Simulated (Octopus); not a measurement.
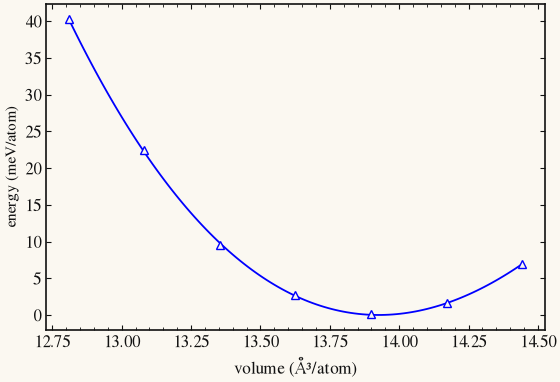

Method: DFT on a real-space grid with pseudopotentials, no spin polarisation; energies at scaled volumes of the given cell, shape and fractions fixed, counted from the fit's minimum, third-order Birch-Murnaghan fit (Octopus 16.4). Level: TPSS.

k mesh 7×7×7; occupations fixed; potentials sg15; program settings grid points 23,23,23.

Cell as given: a = 3.378 Å, b = 3.378 Å, c = 3.378 Å, α = 60.00°, β = 60.00°, γ = 60.00°; 2 atoms.

Figure. Energy against volume for BAs, space group F-43m (No. 216).

A third-order Birch–Murnaghan fit gives V0 = 13.93 Å³/atom, B0 = 124 GPa and B′ = 4.5. The energy is 40.30 meV/atom at volume 12.81 Å³/atom and 6.94 meV/atom at 14.44 Å³/atom; the lowest computed point is at volume 13.90 Å³/atom (0.07 meV/atom).

Limits of the calculation: potential made for other functional.

Time and hardware: 8 timed runs behind this (TPSS equation of state; inputs of 2 atoms) took 5 to 37 min of wall time each (median 5.3 min), on one thread of Arm Neoverse V1. The hosts were shared, so the times are rough.
